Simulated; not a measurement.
# ZrC (quintet): PBE, BLYP, r2SCAN, B97M-V, PBE0, B3LYP over vertical spin and charge gaps, def2-QZVPP

Aim: run ZrC (quintet) with these functionals over vertical spin and charge gaps, and hold them against the top wave-function level at the same points.

Computed with an electronic-structure code, Gaussian basis. Level: def2-QZVPP, all electrons in the functionals.

The runs, in order: PBE, BLYP, r2SCAN, B97M-V, PBE0, B3LYP, at charge 0, quintet; charge 0, triplet; charge 0, septet; charge 1, quartet; charge 1, sextet.

### 1 The geometry

The geometry is a PBE0/def2-TZVP stationary point (not a proven minimum). No spin-orbit coupling is included. Elements past krypton take def2 core potentials.

2 atoms, charge 0, spin multiplicity 5.

Atoms are counted from 1 here; the program's logs count them from 0.

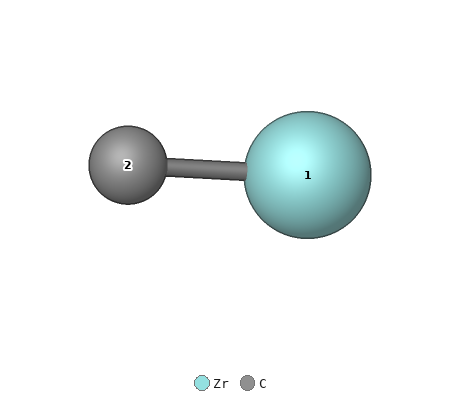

The structure; zirconium light teal, carbon grey; atoms are numbered from 1 in the order of the file.

No dispersion term is added; B97M-V holds VV10 nonlocal correlation. B3LYP takes the VWN-RPA correlation.

The geometry shown and the zero of energy belong to the point charge 0, quintet. The yardstick, UCCSD(T), and other wave-function levels (R restricted, U unrestricted, valence and pair active spaces) come from earlier runs.

### 2 PBE, charge 0, quintet

Input file in.yaml:

```yaml
crystal:
  periodic: [false, false, false]
  atoms:
    - {symbol: Zr, position_ang: [0.000000, 0.000000, 0.000000]}
    - {symbol: C, position_ang: [0.000000, 0.000000, 1.929800]}
basis:
  gaussian: {orbitals: "def2-QZVPP.json"}
magnetization: {spin_polarized: true, initial_magnetization: 4}
hamiltonian: {xc: {name: PBE}}
output: {orbitals: {seedname: orbitals}}
```

Command:

```sh
> dft run in.yaml --threads 2 --pin off --events-out ev --progress --plain --max-ram 24576MiB --backend cuda --devices 0, --max-vram 18GiB
```

What it wrote, cut to the lines that bear on the results:

```text
Functional definition: PBE
  name "PBE"
  cite "Perdew, Burke & Ernzerhof, Phys. Rev. Lett. 77, 3865 (1996) doi:10.1103/PhysRevLett.77.3865"
  parent pbe
[...]
537 factors; their error is unknown
[...]
mean field -2309.49306384 eV, -84.8723046656 hartree, gradient 3.7e-6 eV, S^2 6.005155; 10 other end points of the search recorded, 0 dependent functions left out
reference -2309.49310552 eV, -84.8723061972 hartree; 11, 7 occupied and 127, 131 virtual orbitals, 537 factors
Total energy: -2309.49310552 eV, -84.8723061972 hartree
```

Wall time 15 s (1 × H100 (card shared with other runs) with 2 threads of AMD EPYC 7R13, shared host); peak host memory 0.81 GiB.

From the report: ⟨S²⟩ of the determinant 6.005 (pure quintet: 6.00).

### 3 PBE, charge 0, triplet

Edit in.yaml of step 2 so:

```diff
@@ -7,3 +7,3 @@
   gaussian: {orbitals: "def2-QZVPP.json"}
-magnetization: {spin_polarized: true, initial_magnetization: 4}
+magnetization: {spin_polarized: true, initial_magnetization: 2}
 hamiltonian: {xc: {name: PBE}}
```

Launched as before.

What it wrote, cut to the lines that bear on the results:

```text
Functional definition: PBE
  name "PBE"
  cite "Perdew, Burke & Ernzerhof, Phys. Rev. Lett. 77, 3865 (1996) doi:10.1103/PhysRevLett.77.3865"
  parent pbe
[...]
537 factors; their error is unknown
[...]
mean field -2310.23215664 eV, -84.8994658249 hartree, gradient 1.6e-5 eV, S^2 2.008241; 8 other end points of the search recorded, 0 dependent functions left out
reference -2310.23219851 eV, -84.8994673637 hartree; 10, 8 occupied and 128, 130 virtual orbitals, 537 factors
Total energy: -2310.23219851 eV, -84.8994673637 hartree
```

Run time: 9 s. Hardware: 1 × H100 (card shared with other runs) with 2 threads of AMD EPYC 7R13, shared host; peak host memory 0.81 GiB.

From the report: ⟨S²⟩ of the determinant 2.008 (pure triplet: 2.00).

From charge 0, quintet: -71.3 kJ/mol.

### 4 PBE, charge 0, septet

Edit in.yaml of step 3 so:

```diff
@@ -7,3 +7,3 @@
   gaussian: {orbitals: "def2-QZVPP.json"}
-magnetization: {spin_polarized: true, initial_magnetization: 2}
+magnetization: {spin_polarized: true, initial_magnetization: 6}
 hamiltonian: {xc: {name: PBE}}
```

Same command.

What it wrote, cut to the lines that bear on the results:

```text
Functional definition: PBE
  name "PBE"
  cite "Perdew, Burke & Ernzerhof, Phys. Rev. Lett. 77, 3865 (1996) doi:10.1103/PhysRevLett.77.3865"
  parent pbe
[...]
537 factors; their error is unknown
[...]
mean field -2307.81743812 eV, -84.8107265560 hartree, gradient 7.3e-6 eV, S^2 12.002140; 14 other end points of the search recorded, 0 dependent functions left out
reference -2307.81748041 eV, -84.8107281102 hartree; 12, 6 occupied and 126, 132 virtual orbitals, 537 factors
Total energy: -2307.81748041 eV, -84.8107281102 hartree
```

It took 22 s on 1 × H100 (card shared with other runs) with 2 threads of AMD EPYC 7R13, shared host; peak host memory 0.81 GiB.

From the report: ⟨S²⟩ of the determinant 12.002 (pure septet: 12.00).

From charge 0, quintet: +161.7 kJ/mol.

### 5 PBE, charge 1, quartet

Edit in.yaml of step 4 so:

```diff
@@ -7,3 +7,4 @@
   gaussian: {orbitals: "def2-QZVPP.json"}
-magnetization: {spin_polarized: true, initial_magnetization: 6}
+total_charge: 1
+magnetization: {spin_polarized: true, initial_magnetization: 3}
 hamiltonian: {xc: {name: PBE}}
```

The command is unchanged.

What it wrote, cut to the lines that bear on the results:

```text
Functional definition: PBE
  name "PBE"
  cite "Perdew, Burke & Ernzerhof, Phys. Rev. Lett. 77, 3865 (1996) doi:10.1103/PhysRevLett.77.3865"
  parent pbe
[...]
537 factors; their error is unknown
[...]
mean field -2302.79995012 eV, -84.6263372729 hartree, gradient 2.2e-5 eV, S^2 3.755620; 13 other end points of the search recorded, 0 dependent functions left out
reference -2302.79999493 eV, -84.6263389197 hartree; 10, 7 occupied and 128, 131 virtual orbitals, 537 factors
Total energy: -2302.79999493 eV, -84.6263389197 hartree
```

Wall time 14 s (1 × H100 (card shared with other runs) with 2 threads of AMD EPYC 7R13, shared host); peak host memory 0.8 GiB.

From the report: ⟨S²⟩ of the determinant 3.756 (pure quartet: 3.75).

From charge 0, quintet: +645.8 kJ/mol.

### 6 PBE, charge 1, sextet

Edit in.yaml of step 5 so:

```diff
@@ -8,3 +8,3 @@
 total_charge: 1
-magnetization: {spin_polarized: true, initial_magnetization: 3}
+magnetization: {spin_polarized: true, initial_magnetization: 5}
 hamiltonian: {xc: {name: PBE}}
```

The command is unchanged.

What it wrote, cut to the lines that bear on the results:

```text
Functional definition: PBE
  name "PBE"
  cite "Perdew, Burke & Ernzerhof, Phys. Rev. Lett. 77, 3865 (1996) doi:10.1103/PhysRevLett.77.3865"
  parent pbe
[...]
537 factors; their error is unknown
[...]
mean field -2301.65721414 eV, -84.5843425004 hartree, gradient 9.7e-6 eV, S^2 8.751602; 8 other end points of the search recorded, 0 dependent functions left out
reference -2301.65726306 eV, -84.5843442980 hartree; 11, 6 occupied and 127, 132 virtual orbitals, 537 factors
Total energy: -2301.65726306 eV, -84.5843442980 hartree
```

Run time: 31 s. Hardware: 1 × H100 (card shared with other runs) with 2 threads of AMD EPYC 7R13, shared host; peak host memory 0.79 GiB.

From the report: ⟨S²⟩ of the determinant 8.752 (pure sextet: 8.75).

From charge 0, quintet: +756.0 kJ/mol.

### 7 BLYP, charge 0, quintet

Input file in.yaml:

```yaml
crystal:
  periodic: [false, false, false]
  atoms:
    - {symbol: Zr, position_ang: [0.000000, 0.000000, 0.000000]}
    - {symbol: C, position_ang: [0.000000, 0.000000, 1.929800]}
basis:
  gaussian: {orbitals: "def2-QZVPP.json"}
magnetization: {spin_polarized: true, initial_magnetization: 4}
hamiltonian: {xc: {name: BLYP}}
```

Launched as before.

What it wrote, cut to the lines that bear on the results:

```text
Functional definition: BLYP
  name "BLYP"
  cite "Becke, Phys. Rev. A 38, 3098 (1988) doi:10.1103/PhysRevA.38.3098"
  cite "Lee, Yang & Parr, Phys. Rev. B 37, 785 (1988) doi:10.1103/PhysRevB.37.785"
[...]
537 factors; their error is unknown
[...]
mean field -2309.51705493 eV, -84.8731863217 hartree, gradient 7.2e-6 eV, S^2 6.003821; 12 other end points of the search recorded, 0 dependent functions left out
reference -2309.51730084 eV, -84.8731953587 hartree; 11, 7 occupied and 127, 131 virtual orbitals, 537 factors
Total energy: -2309.51730084 eV, -84.8731953587 hartree
```

Wall time 30 s (1 × H100 (card shared with other runs) with 2 threads of AMD EPYC 7R13, shared host); peak host memory 0.8 GiB.

From the report: ⟨S²⟩ of the determinant 6.004 (pure quintet: 6.00).

### 8 BLYP, charge 0, triplet

Edit in.yaml of step 7 so:

```diff
@@ -7,3 +7,3 @@
   gaussian: {orbitals: "def2-QZVPP.json"}
-magnetization: {spin_polarized: true, initial_magnetization: 4}
+magnetization: {spin_polarized: true, initial_magnetization: 2}
 hamiltonian: {xc: {name: BLYP}}
```

Same command.

What it wrote, cut to the lines that bear on the results:

```text
Functional definition: BLYP
  name "BLYP"
  cite "Becke, Phys. Rev. A 38, 3098 (1988) doi:10.1103/PhysRevA.38.3098"
  cite "Lee, Yang & Parr, Phys. Rev. B 37, 785 (1988) doi:10.1103/PhysRevB.37.785"
[...]
537 factors; their error is unknown
[...]
mean field -2310.35614888 eV, -84.9040224559 hartree, gradient 9.6e-6 eV, S^2 2.004267; 9 other end points of the search recorded, 0 dependent functions left out
reference -2310.35639394 eV, -84.9040314614 hartree; 10, 8 occupied and 128, 130 virtual orbitals, 537 factors
Total energy: -2310.35639394 eV, -84.9040314614 hartree
```

Wall time 9 s (1 × H100 (card shared with other runs) with 2 threads of AMD EPYC 7R13, shared host); peak host memory 0.81 GiB.

From the report: ⟨S²⟩ of the determinant 2.004 (pure triplet: 2.00).

From charge 0, quintet: -81.0 kJ/mol.

### 9 BLYP, charge 0, septet

Edit in.yaml of step 8 so:

```diff
@@ -7,3 +7,3 @@
   gaussian: {orbitals: "def2-QZVPP.json"}
-magnetization: {spin_polarized: true, initial_magnetization: 2}
+magnetization: {spin_polarized: true, initial_magnetization: 6}
 hamiltonian: {xc: {name: BLYP}}
```

Launched as before.

What it wrote, cut to the lines that bear on the results:

```text
Functional definition: BLYP
  name "BLYP"
  cite "Becke, Phys. Rev. A 38, 3098 (1988) doi:10.1103/PhysRevA.38.3098"
  cite "Lee, Yang & Parr, Phys. Rev. B 37, 785 (1988) doi:10.1103/PhysRevB.37.785"
[...]
537 factors; their error is unknown
[...]
mean field -2307.61223522 eV, -84.8031854885 hartree, gradient 6.2e-7 eV, S^2 12.002461; 13 other end points of the search recorded, 0 dependent functions left out
reference -2307.61248576 eV, -84.8031946956 hartree; 12, 6 occupied and 126, 132 virtual orbitals, 537 factors
Total energy: -2307.61248576 eV, -84.8031946956 hartree
```

Run time: 21 s. Hardware: 1 × H100 (card shared with other runs) with 2 threads of AMD EPYC 7R13, shared host; peak host memory 0.8 GiB.

From the report: ⟨S²⟩ of the determinant 12.002 (pure septet: 12.00).

From charge 0, quintet: +183.8 kJ/mol.

### 10 BLYP, charge 1, quartet

Edit in.yaml of step 9 so:

```diff
@@ -7,3 +7,4 @@
   gaussian: {orbitals: "def2-QZVPP.json"}
-magnetization: {spin_polarized: true, initial_magnetization: 6}
+total_charge: 1
+magnetization: {spin_polarized: true, initial_magnetization: 3}
 hamiltonian: {xc: {name: BLYP}}
```

Launched as before.

What it wrote, cut to the lines that bear on the results:

```text
Functional definition: BLYP
  name "BLYP"
  cite "Becke, Phys. Rev. A 38, 3098 (1988) doi:10.1103/PhysRevA.38.3098"
  cite "Lee, Yang & Parr, Phys. Rev. B 37, 785 (1988) doi:10.1103/PhysRevB.37.785"
[...]
537 factors; their error is unknown
[...]
mean field -2302.92777252 eV, -84.6310346597 hartree, gradient 1.4e-5 eV, S^2 3.755812; 11 other end points of the search recorded, 0 dependent functions left out
reference -2302.92803871 eV, -84.6310444418 hartree; 10, 7 occupied and 128, 131 virtual orbitals, 537 factors
Total energy: -2302.92803871 eV, -84.6310444418 hartree
```

Wall time 8 s (1 × H100 (card shared with other runs) with 2 threads of AMD EPYC 7R13, shared host); peak host memory 0.8 GiB.

From the report: ⟨S²⟩ of the determinant 3.756 (pure quartet: 3.75).

From charge 0, quintet: +635.8 kJ/mol.

### 11 BLYP, charge 1, sextet

Edit in.yaml of step 10 so:

```diff
@@ -8,3 +8,3 @@
 total_charge: 1
-magnetization: {spin_polarized: true, initial_magnetization: 3}
+magnetization: {spin_polarized: true, initial_magnetization: 5}
 hamiltonian: {xc: {name: BLYP}}
```

Launched as before.

What it wrote, cut to the lines that bear on the results:

```text
Functional definition: BLYP
  name "BLYP"
  cite "Becke, Phys. Rev. A 38, 3098 (1988) doi:10.1103/PhysRevA.38.3098"
  cite "Lee, Yang & Parr, Phys. Rev. B 37, 785 (1988) doi:10.1103/PhysRevB.37.785"
[...]
537 factors; their error is unknown
[...]
mean field -2301.70295677 eV, -84.5860235108 hartree, gradient 1.5e-5 eV, S^2 8.751899; 8 other end points of the search recorded, 0 dependent functions left out
reference -2301.70322364 eV, -84.5860333181 hartree; 11, 6 occupied and 127, 132 virtual orbitals, 537 factors
Total energy: -2301.70322364 eV, -84.5860333181 hartree
```

Run time: 34 s. Hardware: 1 × H100 (card shared with other runs) with 2 threads of AMD EPYC 7R13, shared host; peak host memory 0.79 GiB.

From the report: ⟨S²⟩ of the determinant 8.752 (pure sextet: 8.75).

From charge 0, quintet: +753.9 kJ/mol.

### 12 r2SCAN, charge 0, quintet

Input file in.yaml:

```yaml
crystal:
  periodic: [false, false, false]
  atoms:
    - {symbol: Zr, position_ang: [0.000000, 0.000000, 0.000000]}
    - {symbol: C, position_ang: [0.000000, 0.000000, 1.929800]}
basis:
  gaussian: {orbitals: "def2-QZVPP.json"}
magnetization: {spin_polarized: true, initial_magnetization: 4}
hamiltonian: {xc: {name: r2SCAN}}
```

The command is unchanged.

What it wrote, cut to the lines that bear on the results:

```text
Functional definition: r2SCAN
  name "r2SCAN"
  cite "Furness, Kaplan, Ning, Perdew & Sun, J. Phys. Chem. Lett. 11, 8208 (2020) doi:10.1021/acs.jpclett.0c02405"
  cite "Furness, Kaplan, Ning, Perdew & Sun, J. Phys. Chem. Lett. 11, 9248 (2020) doi:10.1021/acs.jpclett.0c03077"
  parent r2scan
[...]
537 factors; their error is unknown
[...]
mean field -2310.57326392 eV, -84.9120012862 hartree, gradient 8.3e-6 eV, S^2 6.010434; 17 other end points of the search recorded, 0 dependent functions left out
reference -2310.57328693 eV, -84.9120021319 hartree; 11, 7 occupied and 127, 131 virtual orbitals, 537 factors
Total energy: -2310.57328693 eV, -84.9120021319 hartree
```

Run time: 37 s. Hardware: 1 × H100 (card shared with other runs) with 2 threads of AMD EPYC 7R13, shared host; peak host memory 0.84 GiB.

From the report: ⟨S²⟩ of the determinant 6.010 (pure quintet: 6.00).

### 13 r2SCAN, charge 0, triplet

Edit in.yaml of step 12 so:

```diff
@@ -7,3 +7,3 @@
   gaussian: {orbitals: "def2-QZVPP.json"}
-magnetization: {spin_polarized: true, initial_magnetization: 4}
+magnetization: {spin_polarized: true, initial_magnetization: 2}
 hamiltonian: {xc: {name: r2SCAN}}
```

Launched as before.

What it wrote, cut to the lines that bear on the results:

```text
Functional definition: r2SCAN
  name "r2SCAN"
  cite "Furness, Kaplan, Ning, Perdew & Sun, J. Phys. Chem. Lett. 11, 8208 (2020) doi:10.1021/acs.jpclett.0c02405"
  cite "Furness, Kaplan, Ning, Perdew & Sun, J. Phys. Chem. Lett. 11, 9248 (2020) doi:10.1021/acs.jpclett.0c03077"
  parent r2scan
[...]
537 factors; their error is unknown
[...]
mean field -2310.95121562 eV, -84.9258907550 hartree, gradient 8.8e-6 eV, S^2 2.017498; 12 other end points of the search recorded, 0 dependent functions left out
reference -2310.95123946 eV, -84.9258916312 hartree; 10, 8 occupied and 128, 130 virtual orbitals, 537 factors
Total energy: -2310.95123946 eV, -84.9258916312 hartree
```

Wall time 9 s (1 × H100 (card shared with other runs) with 2 threads of AMD EPYC 7R13, shared host); peak host memory 0.84 GiB.

From the report: ⟨S²⟩ of the determinant 2.017 (pure triplet: 2.00).

From charge 0, quintet: -36.5 kJ/mol.

### 14 r2SCAN, charge 0, septet

Edit in.yaml of step 13 so:

```diff
@@ -7,3 +7,3 @@
   gaussian: {orbitals: "def2-QZVPP.json"}
-magnetization: {spin_polarized: true, initial_magnetization: 2}
+magnetization: {spin_polarized: true, initial_magnetization: 6}
 hamiltonian: {xc: {name: r2SCAN}}
```

The command is unchanged.

What it wrote, cut to the lines that bear on the results:

```text
Functional definition: r2SCAN
  name "r2SCAN"
  cite "Furness, Kaplan, Ning, Perdew & Sun, J. Phys. Chem. Lett. 11, 8208 (2020) doi:10.1021/acs.jpclett.0c02405"
  cite "Furness, Kaplan, Ning, Perdew & Sun, J. Phys. Chem. Lett. 11, 9248 (2020) doi:10.1021/acs.jpclett.0c03077"
  parent r2scan
[...]
537 factors; their error is unknown
[...]
mean field -2309.13975234 eV, -84.8593207073 hartree, gradient 4.0e-6 eV, S^2 12.004382; 16 other end points of the search recorded, 0 dependent functions left out
reference -2309.13977468 eV, -84.8593215283 hartree; 12, 6 occupied and 126, 132 virtual orbitals, 537 factors
Total energy: -2309.13977468 eV, -84.8593215283 hartree
```

Run time: 28 s. Hardware: 1 × H100 (card shared with other runs) with 2 threads of AMD EPYC 7R13, shared host; peak host memory 0.84 GiB.

From the report: ⟨S²⟩ of the determinant 12.004 (pure septet: 12.00).

From charge 0, quintet: +138.3 kJ/mol.

### 15 r2SCAN, charge 1, quartet

Edit in.yaml of step 14 so:

```diff
@@ -7,3 +7,4 @@
   gaussian: {orbitals: "def2-QZVPP.json"}
-magnetization: {spin_polarized: true, initial_magnetization: 6}
+total_charge: 1
+magnetization: {spin_polarized: true, initial_magnetization: 3}
 hamiltonian: {xc: {name: r2SCAN}}
```

Same command.

What it wrote, cut to the lines that bear on the results:

```text
Functional definition: r2SCAN
  name "r2SCAN"
  cite "Furness, Kaplan, Ning, Perdew & Sun, J. Phys. Chem. Lett. 11, 8208 (2020) doi:10.1021/acs.jpclett.0c02405"
  cite "Furness, Kaplan, Ning, Perdew & Sun, J. Phys. Chem. Lett. 11, 9248 (2020) doi:10.1021/acs.jpclett.0c03077"
  parent r2scan
[...]
537 factors; their error is unknown
[...]
mean field -2303.86216446 eV, -84.6653729301 hartree, gradient 1.6e-5 eV, S^2 3.767117; 13 other end points of the search recorded, 0 dependent functions left out
reference -2303.86218227 eV, -84.6653735847 hartree; 10, 7 occupied and 128, 131 virtual orbitals, 537 factors
Total energy: -2303.86218227 eV, -84.6653735847 hartree
```

Wall time 9 s (1 × H100 (card shared with other runs) with 2 threads of AMD EPYC 7R13, shared host); peak host memory 0.83 GiB.

From the report: ⟨S²⟩ of the determinant 3.767 (pure quartet: 3.75).

From charge 0, quintet: +647.5 kJ/mol.

### 16 r2SCAN, charge 1, sextet

Edit in.yaml of step 15 so:

```diff
@@ -8,3 +8,3 @@
 total_charge: 1
-magnetization: {spin_polarized: true, initial_magnetization: 3}
+magnetization: {spin_polarized: true, initial_magnetization: 5}
 hamiltonian: {xc: {name: r2SCAN}}
```

Same command.

What it wrote, cut to the lines that bear on the results:

```text
Functional definition: r2SCAN
  name "r2SCAN"
  cite "Furness, Kaplan, Ning, Perdew & Sun, J. Phys. Chem. Lett. 11, 8208 (2020) doi:10.1021/acs.jpclett.0c02405"
  cite "Furness, Kaplan, Ning, Perdew & Sun, J. Phys. Chem. Lett. 11, 9248 (2020) doi:10.1021/acs.jpclett.0c03077"
  parent r2scan
[...]
537 factors; their error is unknown
[...]
mean field -2303.05723342 eV, -84.6357922601 hartree, gradient 5.5e-6 eV, S^2 8.753273; 5 other end points of the search recorded, 0 dependent functions left out
reference -2303.05725211 eV, -84.6357929467 hartree; 11, 6 occupied and 127, 132 virtual orbitals, 537 factors
Total energy: -2303.05725211 eV, -84.6357929467 hartree
```

Wall time 14 s (1 × H100 (card shared with other runs) with 2 threads of AMD EPYC 7R13, shared host); peak host memory 0.83 GiB.

From the report: ⟨S²⟩ of the determinant 8.753 (pure sextet: 8.75).

From charge 0, quintet: +725.2 kJ/mol.

### 17 B97M-V, charge 0, quintet

Input file in.yaml:

```yaml
crystal:
  periodic: [false, false, false]
  atoms:
    - {symbol: Zr, position_ang: [0.000000, 0.000000, 0.000000]}
    - {symbol: C, position_ang: [0.000000, 0.000000, 1.929800]}
basis:
  gaussian: {orbitals: "def2-QZVPP.json"}
magnetization: {spin_polarized: true, initial_magnetization: 4}
hamiltonian: {xc: {name: B97M-V}}
```

Launched as before.

What it wrote, cut to the lines that bear on the results:

```text
Functional definition: B97M-V
  name "B97M-V"
  cite "Mardirossian & Head-Gordon, J. Chem. Phys. 142, 074111 (2015) doi:10.1063/1.4907719"
  cite "Becke, J. Chem. Phys. 107, 8554 (1997) doi:10.1063/1.475007"
  cite "Vydrov & Van Voorhis, J. Chem. Phys. 133, 244103 (2010) doi:10.1063/1.3521275"
  # Of w^i u^j: cxij and so on, Table III.
[...]
  gx(w, u) = cx00 + cx01*u + cx02*u^2 + (cx10 + cx11*u)*w
[...]
  gos(w, u) = cos00 + cos01*u + cos03*u^3 + cos10*w + cos32*w^3*u^2
[...]
      + integral(e_c_pw_mod_opposite_spin*gos(b97_w_opposite, b97_u_opposite)) + vv10(b, c)
537 factors; their error is unknown
[...]
mean field -2310.81646168 eV, -84.9209386389 hartree, gradient 8.9e-6 eV, S^2 6.009363; 14 other end points of the search recorded, 0 dependent functions left out
reference -2310.81651987 eV, -84.9209407774 hartree; 11, 7 occupied and 127, 131 virtual orbitals, 537 factors
Total energy: -2310.81651987 eV, -84.9209407774 hartree
```

Wall time 51 s (1 × H100 (card shared with other runs) with 2 threads of AMD EPYC 7R13, shared host); peak host memory 0.92 GiB.

From the report: ⟨S²⟩ of the determinant 6.009 (pure quintet: 6.00).

### 18 B97M-V, charge 0, triplet

Edit in.yaml of step 17 so:

```diff
@@ -7,3 +7,3 @@
   gaussian: {orbitals: "def2-QZVPP.json"}
-magnetization: {spin_polarized: true, initial_magnetization: 4}
+magnetization: {spin_polarized: true, initial_magnetization: 2}
 hamiltonian: {xc: {name: B97M-V}}
```

Launched as before.

What it wrote, cut to the lines that bear on the results:

```text
Functional definition: B97M-V
  name "B97M-V"
  cite "Mardirossian & Head-Gordon, J. Chem. Phys. 142, 074111 (2015) doi:10.1063/1.4907719"
  cite "Becke, J. Chem. Phys. 107, 8554 (1997) doi:10.1063/1.475007"
  cite "Vydrov & Van Voorhis, J. Chem. Phys. 133, 244103 (2010) doi:10.1063/1.3521275"
  # Of w^i u^j: cxij and so on, Table III.
[...]
  gx(w, u) = cx00 + cx01*u + cx02*u^2 + (cx10 + cx11*u)*w
[...]
  gos(w, u) = cos00 + cos01*u + cos03*u^3 + cos10*w + cos32*w^3*u^2
[...]
      + integral(e_c_pw_mod_opposite_spin*gos(b97_w_opposite, b97_u_opposite)) + vv10(b, c)
537 factors; their error is unknown
[...]
mean field -2311.24376105 eV, -84.9366416013 hartree, gradient 3.9e-6 eV, S^2 2.007431; 11 other end points of the search recorded, 0 dependent functions left out
reference -2311.24382006 eV, -84.9366437700 hartree; 10, 8 occupied and 128, 130 virtual orbitals, 537 factors
Total energy: -2311.24382006 eV, -84.9366437700 hartree
```

It took 12 s on 1 × H100 (card shared with other runs) with 2 threads of AMD EPYC 7R13, shared host; peak host memory 0.94 GiB.

From the report: ⟨S²⟩ of the determinant 2.007 (pure triplet: 2.00).

From charge 0, quintet: -41.2 kJ/mol.

[end of part 1 of 2]
